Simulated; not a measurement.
# C₂H₉GaOS: single points with varied inputs, part 2 of 2

Gaussian basis; the settings change from run to run.

**7. B3LYP/6-31G***

Set apart from the defaults: unrestricted orbitals, atoms shaken by 0.15 Å, D3(BJ) with three-body dispersion, the search for lower states set to full.

in.yaml

```yaml
crystal:
  periodic: [false, false, false]
  atoms:
    - {symbol: C, position_ang: [-2.169890, 0.541123, 0.029770]}
    - {symbol: Ga, position_ang: [-0.036026, 0.256004, -0.370983]}
    - {symbol: C, position_ang: [1.515025, 0.729090, 0.841785]}
    - {symbol: O, position_ang: [0.259858, -1.865838, 0.021330]}
    - {symbol: S, position_ang: [0.437157, 0.060714, -2.225657]}
    - {symbol: H, position_ang: [-2.161505, 0.144180, 1.120364]}
    - {symbol: H, position_ang: [-2.281936, 1.485232, 0.045100]}
    - {symbol: H, position_ang: [-2.248938, -0.307481, -0.485627]}
    - {symbol: H, position_ang: [2.495212, 0.465386, 0.735121]}
    - {symbol: H, position_ang: [1.524453, 0.763436, 2.241005]}
    - {symbol: H, position_ang: [1.370400, 1.895176, 0.776297]}
    - {symbol: H, position_ang: [-0.690164, -2.405039, 0.275066]}
    - {symbol: H, position_ang: [0.283809, -2.138430, -0.965576]}
    - {symbol: H, position_ang: [1.842104, 0.357755, -2.149165]}
basis:
  gaussian: {orbitals: "6-31G*"}
magnetization: {spin_polarized: true, initial_magnetization: 0}
hamiltonian: {xc: {name: B3LYP}, dispersion: d3bjatm}
scf: {lower_state_search: full}
output: {forces: true}
```

Run with:

```
dft run in.yaml --threads 4 --pin off --events-out ev --progress --plain --max-ram 11315MiB
```

Standard output:

```text
Functional definition: B3LYP
  name "B3LYP"
  cite "Stephens, Devlin, Chabalowski & Frisch, J. Phys. Chem. 98, 11623 (1994) doi:10.1021/j100096a001"
  cite "Becke, Phys. Rev. A 38, 3098 (1988) doi:10.1103/PhysRevA.38.3098"
  cite "Lee, Yang & Parr, Phys. Rev. B 37, 785 (1988) doi:10.1103/PhysRevB.37.785"
  cite "Vosko, Wilk & Nusair, Can. J. Phys. 58, 1200 (1980) doi:10.1139/p80-159"
  parameter a0 = 0.2
  parameter ax = 0.72
  parameter ac = 0.81
  exchange = (1 - a0 - ax)*slater_x + ax*b88_x + a0*exact_x
  correlation = (1 - ac)*vwn_rpa_c + ac*lyp_c
1174 factors; integrals over basis functions are off by at most 9.2e-4 eV
mean field evaluation 1: about -67457.7193 eV, gradient 5.6e1 eV
mean field evaluation 2: about -67457.8971 eV, gradient 5.6e1 eV
mean field evaluation 4: about -67471.1852 eV, gradient 1.0e1 eV
mean field evaluation 8: about -67471.6193 eV, gradient 1.9e-1 eV
mean field evaluation 16: about -67471.6195 eV, gradient 7.9e-5 eV
mean field -67471.61947714 eV, -2479.5362818785 hartree, gradient 7.9e-5 eV, S^2 0.000000; 0 other end points of the search recorded, 0 dependent functions left out
the calculation of the forces begins
reference -67471.61977304 eV, -2479.5362927528 hartree; 38, 38 occupied and 79, 79 virtual orbitals, 1174 factors
Total energy: -67472.17842164 eV, -2479.5568227102 hartree
Atom 0 at    -2.169890     0.541123     0.029770 Å, force     5.271523    -5.811829     5.505569 eV/Å
Atom 1 at    -0.036026     0.256004    -0.370983 Å, force    -1.873193     1.132856     8.927714 eV/Å
Atom 2 at     1.515025     0.729090     0.841785 Å, force    -3.627674     3.793529     4.670892 eV/Å
Atom 3 at     0.259858    -1.865838     0.021330 Å, force    -4.343171    -3.442516    -0.953837 eV/Å
Atom 4 at     0.437157     0.060714    -2.225657 Å, force     3.539711    -0.047045    -8.114980 eV/Å
Atom 5 at    -2.161505     0.144180     1.120364 Å, force    -0.227925     0.869531    -1.332201 eV/Å
Atom 6 at    -2.281936     1.485232     0.045100 Å, force    -1.863235     6.816416    -1.210498 eV/Å
Atom 7 at    -2.248938    -0.307481    -0.485627 Å, force    -2.256165    -2.465065    -3.373390 eV/Å
Atom 8 at     2.495212     0.465386     0.735121 Å, force     2.798293    -0.752085    -1.173303 eV/Å
Atom 9 at     1.524453     0.763436     2.241005 Å, force    -0.754575    -0.675013    -3.798854 eV/Å
Atom 10 at     1.370400     1.895176     0.776297 Å, force     0.969297    -1.612600    -0.212589 eV/Å
Atom 11 at    -0.690164    -2.405039     0.275066 Å, force     3.595125     2.098924    -0.470885 eV/Å
Atom 12 at     0.283809    -2.138430    -0.965576 Å, force     0.484413     0.586690     1.593299 eV/Å
Atom 13 at     1.842104     0.357755    -2.149165 Å, force    -1.712424    -0.491793    -0.056937 eV/Å
Dipole moment:    -0.070803    -0.574569    -0.069591 e Å
```

Run time: 6 s. Hardware: 4 threads of Arm Neoverse V1, shared host; peak memory 0.69 GiB.

Largest force 9.585 eV/Å, dipole 2.80 D, ⟨S²⟩ 0.000.

**8. r2SCANh/cc-pVTZ-DK**

in.yaml

```yaml
crystal:
  periodic: [false, false, false]
  atoms:
    - {symbol: C, position_ang: [-1.952683, 0.399366, 0.180164]}
    - {symbol: Ga, position_ang: [-0.013079, 0.272953, -0.153224]}
    - {symbol: C, position_ang: [1.451818, 0.895744, 0.999349]}
    - {symbol: O, position_ang: [0.216469, -1.927173, -0.001661]}
    - {symbol: S, position_ang: [0.480516, 0.075748, -2.373130]}
    - {symbol: H, position_ang: [-2.211053, 0.034423, 1.177649]}
    - {symbol: H, position_ang: [-2.275883, 1.441545, 0.120373]}
    - {symbol: H, position_ang: [-2.527535, -0.163690, -0.558584]}
    - {symbol: H, position_ang: [2.382708, 0.380575, 0.755173]}
    - {symbol: H, position_ang: [1.226134, 0.719191, 2.053160]}
    - {symbol: H, position_ang: [1.612998, 1.967807, 0.863225]}
    - {symbol: H, position_ang: [-0.620514, -2.381579, 0.141645]}
    - {symbol: H, position_ang: [0.415463, -2.006238, -0.951579]}
    - {symbol: H, position_ang: [1.801739, 0.262131, -2.223763]}
basis:
  gaussian: {orbitals: cc-pVTZ-DK}
hamiltonian: {xc: {name: r2SCANh}}
output: {forces: true}
```

The command is unchanged.

Standard output:

```text
Functional definition: r2SCANh
  name "r2SCANh"
  cite "Bursch, Neugebauer, Ehlert & Grimme, J. Chem. Phys. 156, 134105 (2022) doi:10.1063/5.0086040"
  cite "Furness, Kaplan, Ning, Perdew & Sun, J. Phys. Chem. Lett. 11, 8208 (2020) doi:10.1021/acs.jpclett.0c02405"
  cite "Furness, Kaplan, Ning, Perdew & Sun, J. Phys. Chem. Lett. 11, 9248 (2020) doi:10.1021/acs.jpclett.0c03077"
  parent r2scan
  parameter a = 0.1
  parameter k0 = 0.174
  parameter k1 = 0.065
  parameter a1 = 4.9479
  exchange = (1 - a)*r2scan_x(k0 = k0, k1 = k1, a1 = a1) + a*exact_x
  correlation = r2scan_c
1684 factors; their error is unknown
mean field evaluation 1: about -68015.0836 eV, gradient 8.8e1 eV
mean field evaluation 2: about -68004.1589 eV, gradient 1.1e2 eV
mean field evaluation 4: about -68030.4745 eV, gradient 5.8e0 eV
mean field evaluation 8: about -68030.5414 eV, gradient 8.1e-2 eV
mean field evaluation 16: about -68030.6062 eV, gradient 1.7e-4 eV
mean field -68030.60617810 eV, -2500.0786642441 hartree, gradient 1.7e-5 eV, S^2 0.000000; 0 other end points of the search recorded, 0 dependent functions left out
the calculation of the forces begins
reference -68030.60619064 eV, -2500.0786647048 hartree; 38, 38 occupied and 255, 255 virtual orbitals, 1684 factors
Total energy: -68030.60619064 eV, -2500.0786647048 hartree
Relativity: scalar
Atom 0 at    -1.952683     0.399366     0.180164 Å, force     0.086505    -0.002538    -0.020416 eV/Å
Atom 1 at    -0.013079     0.272953    -0.153224 Å, force    -0.037877     0.060521     0.085525 eV/Å
Atom 2 at     1.451818     0.895744     0.999349 Å, force    -0.061922    -0.041054    -0.053894 eV/Å
Atom 3 at     0.216469    -1.927173    -0.001661 Å, force    -0.008408    -0.008240    -0.018026 eV/Å
Atom 4 at     0.480516     0.075748    -2.373130 Å, force    -0.022940     0.017415     0.050202 eV/Å
Atom 5 at    -2.211053     0.034423     1.177649 Å, force     0.030188     0.024324    -0.079020 eV/Å
Atom 6 at    -2.275883     1.441545     0.120373 Å, force     0.033838    -0.083266     0.002243 eV/Å
Atom 7 at    -2.527535    -0.163690    -0.558584 Å, force     0.053425     0.040940     0.054790 eV/Å
Atom 8 at     2.382708     0.380575     0.755173 Å, force    -0.076458     0.039080     0.013666 eV/Å
Atom 9 at     1.226134     0.719191     2.053160 Å, force     0.010611     0.010669    -0.086558 eV/Å
Atom 10 at     1.612998     1.967807     0.863225 Å, force    -0.020911    -0.090351     0.003829 eV/Å
Atom 11 at    -0.620514    -2.381579     0.141645 Å, force     0.074907     0.041145    -0.055715 eV/Å
Atom 12 at     0.415463    -2.006238    -0.951579 Å, force    -0.067457    -0.012665     0.097527 eV/Å
Atom 13 at     1.801739     0.262131    -2.223763 Å, force     0.006499     0.004021     0.005848 eV/Å
Dipole moment:    -0.132872    -0.440895     0.334548 e Å
```

It took 16 s on 4 threads of Arm Neoverse V1, shared host; peak memory 1 GiB.

Largest force 0.119 eV/Å, dipole 2.73 D.

**9. RPA/ANO-RCC-VTZP**

in.yaml: that of step 8 with these lines changed.

```diff
@@ -18,4 +18,4 @@
 basis:
-  gaussian: {orbitals: cc-pVTZ-DK}
-hamiltonian: {xc: {name: r2SCANh}}
-output: {forces: true}
+  gaussian: {orbitals: ANO-RCC-VTZP}
+hamiltonian: {xc: {name: HF}}
+correlation: {method: rpa}
```

Same command.

Standard output:

```text
Functional definition: HF
  name "HF"
  cite "Fock, Z. Phys. 61, 126 (1930) doi:10.1007/BF01340294"
  parent pbe
  exchange = exact_x
  correlation = 0
1725 factors; integrals over basis functions are off by at most 1.4e-3 eV
mean field evaluation 1: about -67938.8681 eV, gradient 4.7e1 eV
mean field evaluation 2: about -67938.9639 eV, gradient 4.7e1 eV
mean field evaluation 4: about -67943.8097 eV, gradient 5.5e0 eV
mean field evaluation 8: about -67943.8853 eV, gradient 5.9e-1 eV
mean field -67943.88630393 eV, -2496.8917676492 hartree, gradient 2.8e-6 eV, S^2 0.000000; 0 other end points of the search recorded, 0 dependent functions left out
17 core orbitals not correlated: weight in the atoms' cores, before any rotation towards them, 1.000 or more for the frozen orbitals, at most 0.000 for the correlated occupied ones
reference -67943.88630393 eV, -2496.8917676492 hartree; 21, 21 occupied and 255, 255 virtual orbitals, 1725 factors
Total energy: -67983.60772413 eV, -2498.3515029176 hartree
Relativity: scalar
```

Run time: 24 s. Hardware: 4 threads of Arm Neoverse V1, shared host; peak memory 1 GiB.

**10. wB97M-V/pcseg-2**

in.yaml: that of step 9 with these lines changed.

```diff
@@ -18,4 +18,4 @@
 basis:
-  gaussian: {orbitals: ANO-RCC-VTZP}
-hamiltonian: {xc: {name: HF}}
-correlation: {method: rpa}
+  gaussian: {orbitals: pcseg-2}
+hamiltonian: {xc: {name: wB97M-V}}
+output: {forces: true}
```

The command is unchanged.

Standard output:

```text
Functional definition: wB97M-V
  name "wB97M-V"
  cite "Mardirossian & Head-Gordon, J. Chem. Phys. 144, 214110 (2016) doi:10.1063/1.4952647"
  cite "Becke, J. Chem. Phys. 107, 8554 (1997) doi:10.1063/1.475007"
  cite "Vydrov & Van Voorhis, J. Chem. Phys. 133, 244103 (2010) doi:10.1063/1.3521275"
  # Of w^i u^j: cxij and so on, Table III.
  parameter omega = 0.3/bohr
  parameter cx = 0.15
  parameter cx01 = 1.007
  parameter cx10 = 0.259
  parameter css00 = 0.443
  parameter css04 = -1.437
  parameter css10 = -4.535
  parameter css20 = -3.390
  parameter css43 = 4.278
  parameter cos00 = 1.000
  parameter cos10 = 1.358
  parameter cos20 = 2.924
  parameter cos21 = -8.812
  parameter cos60 = -1.390
  parameter cos61 = 9.142
  parameter b = 6.0
  parameter c = 0.01
  gx(w, u) = 1 - cx + cx01*u + cx10*w
  gss(w, u) = css00 + css04*u^4 + css10*w + css20*w^2 + css43*w^4*u^3
  gos(w, u) = cos00 + cos10*w + (cos20 + cos21*u)*w^2 + (cos60 + cos61*u)*w^6
  exchange = spin_sum(e_x_unif_sr(omega)*gx(b97_w, b97_u_x)) + cx*exact_x_sr(omega) + exact_x_lr(omega)
  correlation = spin_sum(e_c_pw_mod_same_spin*gss(b97_w, b97_u_same))
      + integral(e_c_pw_mod_opposite_spin*gos(b97_w_opposite, b97_u_opposite)) + vv10(b, c)
1585 factors; their error is unknown
403 factors; integrals over basis functions are off by at most 9.0e-6 eV
mean field evaluation 1: about -67470.8733 eV, gradient 7.0e1 eV
mean field evaluation 2: about -67473.6095 eV, gradient 6.1e1 eV
mean field evaluation 4: about -67480.4378 eV, gradient 2.2e0 eV
mean field evaluation 8: about -67480.4508 eV, gradient 3.6e-2 eV
mean field evaluation 16: about -67480.6287 eV, gradient 1.3e-4 eV
mean field -67480.62868521 eV, -2479.8673641687 hartree, gradient 4.3e-5 eV, S^2 0.000000; 0 other end points of the search recorded, 0 dependent functions left out
the calculation of the forces begins
reference -67480.62875398 eV, -2479.8673666956 hartree; 38, 38 occupied and 255, 255 virtual orbitals, 1585 factors
Total energy: -67480.62875398 eV, -2479.8673666956 hartree
Atom 0 at    -1.952683     0.399366     0.180164 Å, force    -0.031634     0.007279     0.016063 eV/Å
Atom 1 at    -0.013079     0.272953    -0.153224 Å, force    -0.006212     0.079467     0.019344 eV/Å
Atom 2 at     1.451818     0.895744     0.999349 Å, force     0.017322     0.006594     0.024391 eV/Å
Atom 3 at     0.216469    -1.927173    -0.001661 Å, force    -0.038038    -0.011471    -0.108832 eV/Å
Atom 4 at     0.480516     0.075748    -2.373130 Å, force     0.070353     0.027050     0.017579 eV/Å
Atom 5 at    -2.211053     0.034423     1.177649 Å, force     0.017404     0.029974    -0.084866 eV/Å
Atom 6 at    -2.275883     1.441545     0.120373 Å, force     0.021751    -0.091480     0.005506 eV/Å
Atom 7 at    -2.527535    -0.163690    -0.558584 Å, force     0.046325     0.044419     0.059740 eV/Å
Atom 8 at     2.382708     0.380575     0.755173 Å, force    -0.074617     0.044020     0.021574 eV/Å
Atom 9 at     1.226134     0.719191     2.053160 Å, force     0.025917     0.017061    -0.090727 eV/Å
Atom 10 at     1.612998     1.967807     0.863225 Å, force    -0.009174    -0.091563     0.014973 eV/Å
Atom 11 at    -0.620514    -2.381579     0.141645 Å, force     0.058998     0.006601    -0.010085 eV/Å
Atom 12 at     0.415463    -2.006238    -0.951579 Å, force    -0.028128    -0.063340     0.121146 eV/Å
Atom 13 at     1.801739     0.262131    -2.223763 Å, force    -0.070268    -0.004611    -0.005807 eV/Å
Dipole moment:    -0.136467    -0.441370     0.322783 e Å
```

It took 23 s on 4 threads of Arm Neoverse V1, shared host; peak memory 1.2 GiB.

Largest force 0.140 eV/Å, dipole 2.71 D.

**11. All runs side by side**

```
               level  charge  multiplicity               geometry  functions  energy (eV)     time
    r2SCANh/def2-SVP       0             1                 scaled        137   -67465.475      6 s
  PBE-QIDH/def2-TZVP       0             3                 shaken        232   -67450.812  1.7 min
       PBE/def2-TZVP       0             1                relaxed        232   -67467.207    4.3 s
  r2SCANh/def2-TZVPP       1             2                 shaken        309   -67460.868  3.3 min
B2GP-PLYP/def2-TZVPD       0             1  relaxed, point charge        295   -67901.902     46 s
        B3LYP/6-31G*       0             1                 shaken        117   -67472.178      6 s
  r2SCANh/cc-pVTZ-DK       0             1                relaxed        293   -68030.606     16 s
    RPA/ANO-RCC-VTZP       0             1                relaxed        293   -67983.608     24 s
     wB97M-V/pcseg-2       0             1                relaxed        293   -67480.629     23 s
```

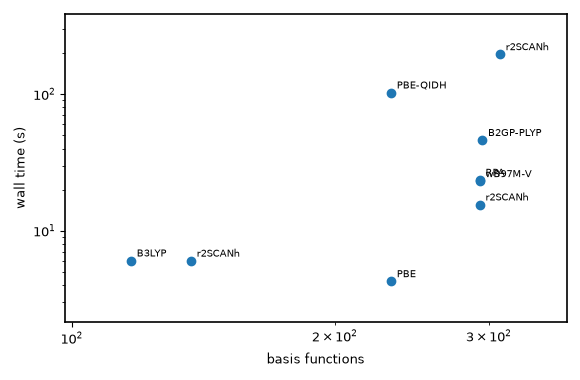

Wall time against the number of basis functions (shared host).

**12. Results**

The summary covers parts 1 to 2.

```
                                         quantity                        value
                                             runs                            9
                                         quickest         PBE/def2-TZVP, 4.3 s
                                          slowest  r2SCANh/def2-TZVPP, 3.3 min
spread of total energies, same state and geometry                     563.4 eV
                  dipole, same state and geometry               2.59 to 2.73 D
```

**Reading.** r2SCANh/def2-TZVPP took 46 times as long as PBE/def2-TZVP. The jobs differ in tasks and options as well as level. Total energies at one charge and spin differ by 563 eV between levels, so only differences within one level mean anything. Some of these runs are scalar-relativistic and others not, which shifts the totals of all-electron atoms past neon by several eV an atom and more; core potentials, where a basis has them, take the core out of the total altogether. At the PBE0-D4/def2-TZVP geometry and in the same state, the sound runs without point charges leave forces up to 0.69 eV/Å (PBE/def2-TZVP), against 9.6 eV/Å where the atoms were moved. At that geometry and state the dipole changes by 5 % between the lowest and highest value.
